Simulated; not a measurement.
# SnSe₂: does the functional matter for S of electrons?

SnSe₂, trigonal, space group P3̄m1 (No. 164), a = 3.811 Å and c = 6.136 Å. The same cell, computed in the unnamed code with PBEsol, PBE and LDA; rigid bands, constant relaxation time.

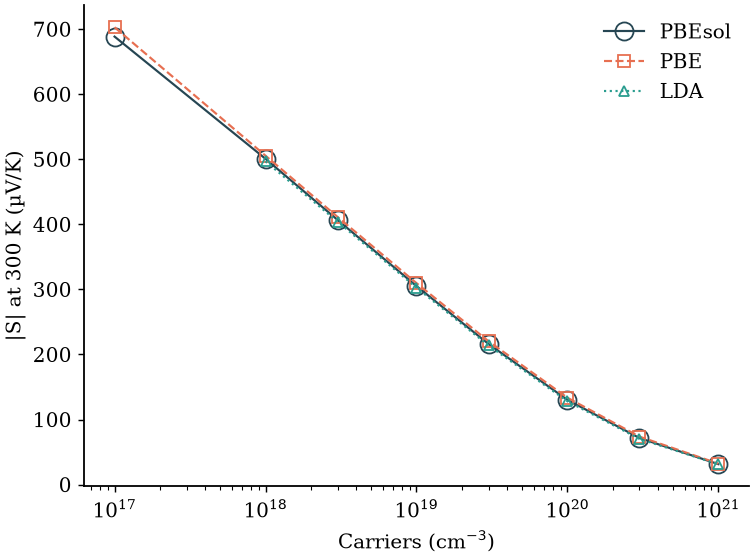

| functional | gap (eV) | |S| at 10²⁰ cm⁻³ (µV/K) |
| --- | --- | --- |
| PBEsol | 0.45 | 130 |
| PBE | 0.52 | 134 |
| LDA | 0.38 | 128 |

The gap ranges from 0.38 to 0.52 eV, but |S| of electrons at 10²⁰ cm⁻³ differs by only 5 µV/K: with one kind of carrier S depends on the shape of its own band edge, not on the gap. Spin–orbit coupling is left out.

Wall times in the study that this comes from, which may hold more runs than are used here (SnSe2, 3 atoms), all on 4 threads of Arm Neoverse V1, shared host:

| program | run | level | k-mesh | cutoff | dense mesh | runs | wall time |
| --- | --- | --- | --- | --- | --- | --- | --- |
| unnamed code | SCF | PBEsol | 6×6×4 | 420 eV | – | 1 | 1 s |
| unnamed code | relaxation of atoms | PBEsol | 9×9×6 | 420 eV | – | 1 | 12 s |
| unnamed code | SCF, dense-mesh levels and bands, from a saved state | PBEsol | 9×9×6 | 420 eV | 18×18×10 | 1 | 9.1 s |
| unnamed code | SCF and states at listed k-points, from a saved state | PBEsol | 9×9×6 | 420 eV | – | 3 | 2.5 to 6.2 s each |
| unnamed code | SCF | PBE, spin-orbit | 9×9×6 | 420 eV | – | 1 | 17 s |
| unnamed code | SCF, dense-mesh levels and bands, from a saved state | PBE, spin-orbit | 9×9×6 | 420 eV | 18×18×8 | 1 | 1.8 min |
| unnamed code | SCF and states at listed k-points, from a saved state | PBE, spin-orbit | 9×9×6 | 420 eV | – | 3 | 24 to 96 s each |
| BoltzTraP2 | BoltzTraP2 interpolation and integration | PBE, spin-orbit | – | – | 18×18×8 | 1 | 5 s |
| unnamed code | SCF | PBE | 9×9×6 | 420 eV | – | 1 | 2.4 s |
| unnamed code | SCF, dense-mesh levels and bands, from a saved state | PBE | 9×9×6 | 420 eV | 18×18×10 | 1 | 8.9 s |
| unnamed code | SCF and states at listed k-points, from a saved state | PBE | 9×9×6 | 420 eV | – | 3 | 2.5 to 6.1 s each |
| unnamed code | SCF | LDA | 9×9×6 | 420 eV | – | 1 | 2.6 s |
| unnamed code | SCF, dense-mesh levels and bands, from a saved state | LDA | 9×9×6 | 420 eV | 18×18×10 | 1 | 8.9 s |
| unnamed code | SCF and states at listed k-points, from a saved state | LDA | 9×9×6 | 420 eV | – | 3 | 2.5 to 6.2 s each |
